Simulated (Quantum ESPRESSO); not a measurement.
# Magnetic state of HoCd from several starts

Does HoCd prefer parallel or opposed moments, or none?

Main program and level: Quantum ESPRESSO 7.5; PBE with U = 7.5 eV on Ho f (atomic projectors); plane waves with SSSP 1.3 efficiency PBE potentials, no spin-orbit coupling.

### 1. The structure

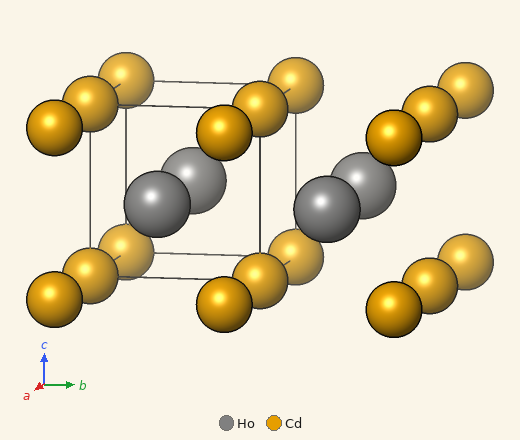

The cell as given, slightly off an axis (holmium grey, cadmium orange). 2×2×1 cells are drawn. Some periodic images of atoms are drawn too.

The cell comes from Materials Project 2023-11-01, a database of computed structures, and need not be the stable phase.

### 2. Run 1 (ferro +)

The signs are those of the starting moments on the seeded atoms, the atoms that are given a moment.

pw.in reads:

```
&CONTROL
  calculation = 'scf'
  prefix = 'pwscf'
  outdir = './tmp'
  pseudo_dir = './pseudo'
  disk_io = 'nowf'
/
&SYSTEM
  ibrav = 0
  nat = 2
  ntyp = 2
  ecutwfc = 60
  ecutrho = 480
  nbnd = 26
  occupations = 'smearing'
  smearing = 'fd'
  degauss = 0.00367493
  nspin = 2
  starting_magnetization(1) = 0.1905
  starting_magnetization(2) = 0
/
&ELECTRONS
  conv_thr = 4d-09
  electron_maxstep = 150
  mixing_beta = 0.3
/
ATOMIC_SPECIES
Ho    164.9303 Ho.paw.z_21.atompaw.wentzcovitch.v1.2.upf
Cd    112.4140 Cd.pbe-dn-rrkjus_psl.0.3.1.UPF
CELL_PARAMETERS bohr
   7.0012927119    0.0000000000    0.0000000000
   0.0000000000    7.0012927119    0.0000000000
   0.0000000000    0.0000000000    7.0012927119
ATOMIC_POSITIONS crystal
Ho      0.5000000000    0.5000000000    0.5000000000
Cd      0.0000000000    0.0000000000    0.0000000000
K_POINTS automatic
8 8 8 0 0 0
HUBBARD {atomic}
U Ho-4f 7.5000
```

On the command line:

```
$ OMP_NUM_THREADS=1 mpirun -n 4 pw.x -nk 4 -in pw.in > pw.out
```

Log:

```text
Program PWSCF v.7.5 starts

     file Ho.paw.z_21.atompaw.wentzcovitch.v1.2.upf: wavefunction(s)  6S 0P 5D 0D 4F 0F renormalized
     file Cd.pbe-dn-rrkjus_psl.0.3.1.UPF: wavefunction(s)  4D renormalized
     Message from routine setup:
     using ibrav=0 with symmetry is DISCOURAGED, use correct ibrav instead

     K-points division:     npool     =       4
     Subspace diagonalization in iterative solution of the eigenvalue problem:

     G-vector sticks info
     --------------------
     sticks:   dense  smooth     PW     G-vecs:    dense   smooth      PW
     Sum        1877     941    293                61037    21559    3695

     Using Slab Decomposition

     bravais-lattice index     =            0
     lattice parameter (alat)  =       7.0013  a.u.
     unit-cell volume          =     343.1901 (a.u.)^3
     number of atoms/cell      =            2
     number of atomic types    =            2
     number of electrons       =        33.00
     number of Kohn-Sham states=           26
     kinetic-energy cutoff     =      60.0000  Ry
     charge density cutoff     =     480.0000  Ry
     scf convergence threshold =      4.0E-09
     mixing beta               =       0.3000
     number of iterations used =            8  plain     mixing
     Exchange-correlation= PBE
                           (   1   4   3   4   0   0   0)
     Hubbard projectors: atomic
     Hubbard parameters of DFT+U (Dudarev formulation) in eV:
     U(Ho-4f) =  7.5000

     Internal variables: lda_plus_u =T, lda_plus_u_kind = 0

     Internal variables: orbital_resolved =F, hub_pot_fix =F, apply_U = F

     celldm(1)=   7.001293  celldm(2)=   0.000000  celldm(3)=   0.000000
     celldm(4)=   0.000000  celldm(5)=   0.000000  celldm(6)=   0.000000

     crystal axes: (cart. coord. in units of alat)
               a(1) = (   1.000000   0.000000   0.000000 )
               a(2) = (   0.000000   1.000000   0.000000 )
               a(3) = (   0.000000   0.000000   1.000000 )

     reciprocal axes: (cart. coord. in units 2 pi/alat)
               b(1) = (  1.000000  0.000000  0.000000 )
               b(2) = (  0.000000  1.000000  0.000000 )
               b(3) = (  0.000000  0.000000  1.000000 )

     PseudoPot. # 1 for Ho read from file:
     Ho.paw.z_21.atompaw.wentzcovitch.v1.2.upf
     Pseudo is Projector augmented-wave + core cor, Zval = 21.0
     Generated using ATOMPAW code
     Shape of augmentation charge: BESSEL
     Using radial grid of 1114 points,  8 beta functions with:
                l(1) =   0
                l(2) =   0
                l(3) =   1
                l(4) =   1
                l(5) =   2
                l(6) =   2
                l(7) =   3
                l(8) =   3
     Q(r) pseudized with 0 coefficients

     PseudoPot. # 2 for Cd read from file:
     Cd.pbe-dn-rrkjus_psl.0.3.1.UPF
     Pseudo is Ultrasoft + core correction, Zval = 12.0
     Generated using "atomic" code by A. Dal Corso  v.5.0.99 svn rev. 10869
     Using radial grid of 1239 points,  6 beta functions with:
                l(1) =   0
                l(2) =   0
                l(3) =   1
                l(4) =   1
                l(5) =   2
                l(6) =   2
     Q(r) pseudized with 0 coefficients

     atomic species   valence    mass     pseudopotential
     Ho               21.00   164.93030     Ho( 1.00)
     Cd               12.00   112.41400     Cd( 1.00)

     Starting magnetic structure
     atomic species   magnetization
     Ho              0.191
     Cd              0.000

     48 Sym. Ops., with inversion, found

   Cartesian axes

     site n.     atom                  positions (alat units)
         1        Ho     tau(   1) = (   0.5000000   0.5000000   0.5000000  )
         2        Cd     tau(   2) = (   0.0000000   0.0000000   0.0000000  )

     number of k points=    35  Fermi-Dirac smearing, width (Ry)=  0.0037
                       cart. coord. in units 2pi/alat
        k(    1) = (   0.0000000   0.0000000   0.0000000), wk =   0.0019531
        k(    2) = (   0.0000000   0.0000000   0.1250000), wk =   0.0117188
        k(    3) = (   0.0000000   0.0000000   0.2500000), wk =   0.0117188
        k(    4) = (   0.0000000   0.0000000   0.3750000), wk =   0.0117188
        k(    5) = (   0.0000000   0.0000000  -0.5000000), wk =   0.0058594
        [... 30 further k-points ...]

     Dense  grid:    61037 G-vectors     FFT dimensions: (  50,  50,  50)

     Smooth grid:    21559 G-vectors     FFT dimensions: (  36,  36,  36)

     Generating pointlists ...
     new r_m :   0.3572 (alat units)  2.5011 (a.u.) for type    1
     new r_m :   0.3572 (alat units)  2.5011 (a.u.) for type    2

     Initial potential from superposition of free atoms

     starting charge      32.9908, renormalised to      33.0000

     STARTING HUBBARD OCCUPATIONS:

     =================== HUBBARD OCCUPATIONS ===================
     ------------------------ ATOM    1 ------------------------
     Tr[ns(  1)] (up, down, total) =   7.00000  3.00000 10.00000
     Atomic magnetic moment for atom   1 =   4.00000
     [... lines left out ...]
     Number of occupied Hubbard levels =   10.0000

     Atomic wfc used for Hubbard projectors are NOT orthogonalized

     Starting wfcs are   41 randomized atomic wfcs
     Checking if some PAW data can be deallocated...

     Self-consistent Calculation

     iteration #  1     ecut=    60.00 Ry     beta= 0.30
     Davidson diagonalization with overlap
     ethr =  1.00E-02,  avg # of iterations =  4.3

     =================== HUBBARD OCCUPATIONS ===================
     ------------------------ ATOM    1 ------------------------
     Tr[ns(  1)] (up, down, total) =   7.00127  5.50254 12.50381
     Atomic magnetic moment for atom   1 =   1.49873
     [... lines left out ...]
     Number of occupied Hubbard levels =   12.5038

     total energy              =    -949.75252870 Ry
     estimated scf accuracy    <       2.69183148 Ry

     total magnetization       =     1.63 Bohr mag/cell
     absolute magnetization    =     1.65 Bohr mag/cell

     iteration #  2     ecut=    60.00 Ry     beta= 0.30
     Davidson diagonalization with overlap
     ethr =  8.16E-03,  avg # of iterations =  3.3

     total energy              =    -948.36159595 Ry
     estimated scf accuracy    <      36.90698756 Ry

     total magnetization       =     3.43 Bohr mag/cell
     absolute magnetization    =     3.52 Bohr mag/cell

     iteration #  3     ecut=    60.00 Ry     beta= 0.30
     Davidson diagonalization with overlap
     ethr =  8.16E-03,  avg # of iterations =  2.3

     total energy              =    -951.35688294 Ry
     estimated scf accuracy    <       0.30086214 Ry

     total magnetization       =     3.01 Bohr mag/cell
     absolute magnetization    =     3.02 Bohr mag/cell

     [... further iterations left out ...]

     iteration # 48     ecut=    60.00 Ry     beta= 0.30
     Davidson diagonalization with overlap
     ethr =  9.84E-09,  avg # of iterations =  2.0

     total energy              =    -951.80572371 Ry
     estimated scf accuracy    <       0.00000102 Ry

     total magnetization       =     3.90 Bohr mag/cell
     absolute magnetization    =     3.91 Bohr mag/cell

     iteration # 49     ecut=    60.00 Ry     beta= 0.30
     Davidson diagonalization with overlap
     ethr =  3.08E-09,  avg # of iterations =  2.0

     total energy              =    -951.80572395 Ry
     estimated scf accuracy    <       0.00000057 Ry

     total magnetization       =     3.90 Bohr mag/cell
     absolute magnetization    =     3.91 Bohr mag/cell

     iteration # 50     ecut=    60.00 Ry     beta= 0.30
     Davidson diagonalization with overlap
     ethr =  1.73E-09,  avg # of iterations =  2.0

     total energy              =    -951.80572408 Ry
     estimated scf accuracy    <       0.00000003 Ry

     total magnetization       =     3.90 Bohr mag/cell
     absolute magnetization    =     3.91 Bohr mag/cell

     iteration # 51     ecut=    60.00 Ry     beta= 0.30
     Davidson diagonalization with overlap
     ethr =  9.31E-11,  avg # of iterations =  2.9

     Magnetic moment per site  (integrated on atomic sphere of radius R)
     atom   1 (R=0.357)  charge= 18.9999  magn=  3.8415
     atom   2 (R=0.357)  charge= 11.1049  magn= -0.0017

     End of self-consistent calculation

     =================== HUBBARD OCCUPATIONS ===================
     ------------------------ ATOM    1 ------------------------
     Tr[ns(  1)] (up, down, total) =   7.00153  3.22436 10.22589
     Atomic magnetic moment for atom   1 =   3.77717
     [... lines left out ...]
     Number of occupied Hubbard levels =   10.2259

     [... lines left out ...]
     the Fermi energy is    12.8492 ev

!    total energy              =    -951.80572411 Ry
     estimated scf accuracy    <          9.5E-10 Ry
     smearing contrib. (-TS)   =      -0.00253815 Ry
     internal energy E=F+TS    =    -951.80318597 Ry

     The total energy is F=E-TS. E is the sum of the following terms:
     one-electron contribution =    -233.40815716 Ry
     hartree contribution      =     134.70377516 Ry
     xc contribution           =     -73.37107567 Ry
     ewald contribution        =    -294.80195149 Ry
     Hubbard energy            =       0.05012980 Ry
     one-center paw contrib.   =    -484.97590661 Ry

     total magnetization       =     3.90 Bohr mag/cell
     absolute magnetization    =     3.91 Bohr mag/cell

     convergence has been achieved in  51 iterations

=------------------------------------------------------------------------------=
   JOB DONE.
=------------------------------------------------------------------------------=
```

Run time: 1.8 min. Hardware: 4 MPI ranks of Intel Xeon 6975P-C (Granite Rapids), shared host; peak memory 1 GiB; 7.1 min of CPU time.

Spin moment in the atom's sphere by atom:

```csv
atom,spin moment in the atom's sphere (μB)
Ho1,3.84
Cd2,0.00
```

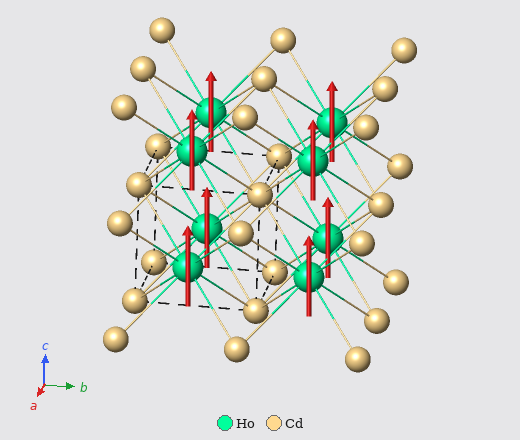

Spin moment in the atom's sphere as arrows, the longest 3.84 μB. Up and down stand for the sign. Arrows give size and sign along the axis of quantisation, drawn up and down the page. 2×2×2 cells are drawn. Some periodic images of atoms are drawn too.

Read from the output:

```yaml
smearing_term_ts: 0.03453 eV
magnetization: 3.896 μB
absolute_magnetization: 3.911 μB
final_state: ferromagnetic
```

### 3. Start 2: antiferro q=(0,0,1/2) +−

The cell is doubled to 4 atoms to hold this order. The wavevector q is in fractions of the reciprocal vectors of the crystal's primitive cell, as the cells of these inputs are built from it; moments change sign between cells as cos(2π q·R).

pw.in reads:

```
&CONTROL
  calculation = 'scf'
  prefix = 'pwscf'
  outdir = './tmp'
  pseudo_dir = './pseudo'
  disk_io = 'nowf'
/
&SYSTEM
  ibrav = 0
  nat = 4
  ntyp = 3
  ecutwfc = 60
  ecutrho = 480
  nbnd = 43
  occupations = 'smearing'
  smearing = 'fd'
  degauss = 0.00367493
  nspin = 2
  starting_magnetization(1) = 0.1905
  starting_magnetization(2) = -0.1905
  starting_magnetization(3) = 0
/
&ELECTRONS
  conv_thr = 8d-09
  electron_maxstep = 150
  mixing_beta = 0.3
/
ATOMIC_SPECIES
Ho1   164.9303 Ho.paw.z_21.atompaw.wentzcovitch.v1.2.upf
Ho2   164.9303 Ho.paw.z_21.atompaw.wentzcovitch.v1.2.upf
Cd    112.4140 Cd.pbe-dn-rrkjus_psl.0.3.1.UPF
CELL_PARAMETERS bohr
   7.0012927119    0.0000000000    0.0000000000
   0.0000000000    7.0012927119    0.0000000000
   0.0000000000    0.0000000000   14.0025854238
ATOMIC_POSITIONS crystal
Ho1     0.5000000000    0.5000000000    0.2500000000
Ho2     0.5000000000    0.5000000000    0.7500000000
Cd      0.0000000000    0.0000000000    0.0000000000
Cd      0.0000000000    0.0000000000    0.5000000000
K_POINTS automatic
8 8 4 0 0 0
HUBBARD {atomic}
U Ho1-4f 7.5000
U Ho2-4f 7.5000
```

Log:

```text
     [... lines left out ...]
Program PWSCF v.7.5 starts
     [... lines left out ...]
     number of atoms/cell      =            4
     [... lines left out ...]
     number of electrons       =        66.00
     number of Kohn-Sham states=           43
     kinetic-energy cutoff     =      60.0000  Ry
     charge density cutoff     =     480.0000  Ry
     scf convergence threshold =      8.0E-09
     [... lines left out ...]
     16 Sym. Ops., with inversion, found ( 8 have fractional translation)
     [... lines left out ...]
     number of k points=    45  Fermi-Dirac smearing, width (Ry)=  0.0037
     [... lines left out ...]
     iteration #108     ecut=    60.00 Ry     beta= 0.30
     [... lines left out ...]
[key lines of the parts left out:]
total energy              =   -1903.28487075 Ry
total magnetization       =    -0.62 Bohr mag/cell
```

Wall time 14 min (4 MPI ranks); peak memory 2.1 GiB.

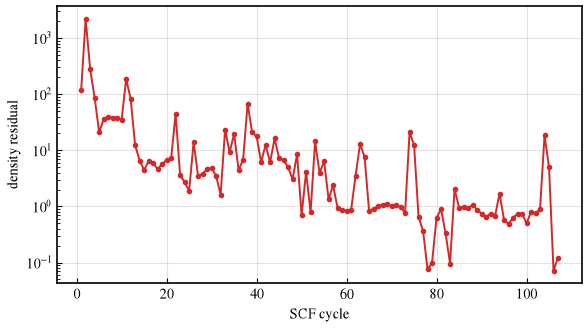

Residual by cycle in this run.

The run was cut off at its time limit.

After 107 cycles the residual stands at 0.12.

### 4. Run 3, typed as antiferro q=(0,1/2,1/2) +−

The cell is doubled to 4 atoms to hold this order.

Changes to pw.in since step 3:

```diff
@@ -33,11 +33,11 @@
    7.0012927119    0.0000000000    0.0000000000
-   0.0000000000    7.0012927119    0.0000000000
-   0.0000000000    0.0000000000   14.0025854238
+   0.0000000000   14.0025854238    0.0000000000
+   0.0000000000    7.0012927119    7.0012927119
 ATOMIC_POSITIONS crystal
-Ho1     0.5000000000    0.5000000000    0.2500000000
-Ho2     0.5000000000    0.5000000000    0.7500000000
+Ho1     0.5000000000    0.0000000000    0.5000000000
+Ho2     0.5000000000    0.5000000000    0.5000000000
 Cd      0.0000000000    0.0000000000    0.0000000000
-Cd      0.0000000000    0.0000000000    0.5000000000
+Cd      0.0000000000    0.5000000000    0.0000000000
 K_POINTS automatic
-8 8 4 0 0 0
+8 4 8 0 0 0
 HUBBARD {atomic}
```

Log:

```text
     [... lines left out ...]
Program PWSCF v.7.5 starts
     [... lines left out ...]
     number of atoms/cell      =            4
     [... lines left out ...]
     number of electrons       =        66.00
     number of Kohn-Sham states=           43
     kinetic-energy cutoff     =      60.0000  Ry
     charge density cutoff     =     480.0000  Ry
     scf convergence threshold =      8.0E-09
     [... lines left out ...]
     16 Sym. Ops., with inversion, found ( 8 have fractional translation)
     [... lines left out ...]
     number of k points=    45  Fermi-Dirac smearing, width (Ry)=  0.0037
     [... lines left out ...]
     iteration # 58     ecut=    60.00 Ry     beta= 0.30
     [... lines left out ...]
     Magnetic moment per site  (integrated on atomic sphere of radius R)
     atom   1 (R=0.357)  charge= 19.2714  magn=  3.0693
     atom   2 (R=0.357)  charge= 19.2713  magn= -3.0694
     atom   3 (R=0.357)  charge= 11.0732  magn= -0.0001
     atom   4 (R=0.357)  charge= 11.0732  magn= -0.0001
     [... lines left out ...]
     Tr[ns(  1)] (up, down, total) =   6.96096  3.93057 10.89153
     [... lines left out ...]
     Tr[ns(  2)] (up, down, total) =   3.93056  6.96095 10.89151
     [... lines left out ...]
     the Fermi energy is    12.5519 ev
!    total energy              =   -1903.66134266 Ry
     estimated scf accuracy    <          6.2E-09 Ry
     smearing contrib. (-TS)   =      -0.00181872 Ry
     [... lines left out ...]
     total magnetization       =    -0.00 Bohr mag/cell
     absolute magnetization    =     6.34 Bohr mag/cell
     convergence has been achieved in  58 iterations
```

The job ended after 9.1 min (4 MPI ranks; peak memory 2.1 GiB; 36 min of CPU time).

Spin moment in the atom's sphere by atom:

```csv
atom,spin moment in the atom's sphere (μB)
Ho1,3.07
Ho2,-3.07
Cd3,0.00
Cd4,0.00
```

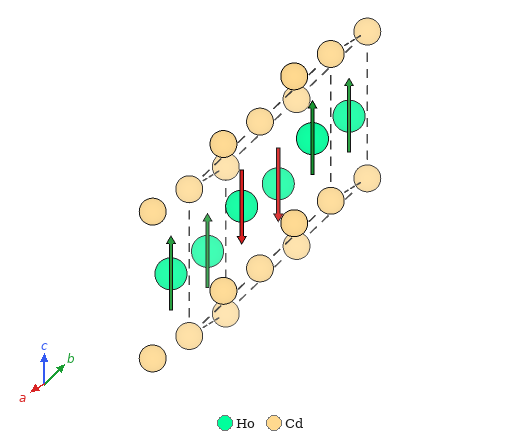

Spin moment in the atom's sphere as arrows, the longest 3.07 μB. Up and down stand for the sign. Arrows give size and sign along the axis of quantisation, drawn up and down the page. The two directions have two colours. 2×1×1 cells are drawn. Some periodic images of atoms are drawn too.

Numbers from this step:

- smearing term TS: 0.02474 eV
- magnetization: 0 μB
- absolute magnetization: 6.337 μB
- final state: antiferromagnetic

(Continued in part 2 of 2.)

[Logs and program files are shortened in this print: banners, set-up blocks, solver, clock and traceback lines can be left out without a mark of their own.]

[Logs are printed without paths, hosts, clocks, repeated set-up lines and the standing remarks that a program may print on its own settings, such as how far it seeks lower states.]

[Hosts, paths, dates, database ids (printed as entryN), source tags and the programs' standing remarks are cut or masked in the printed files.]

[Where a cell is said to come from a database of computed structures, the database is the Materials Project.]
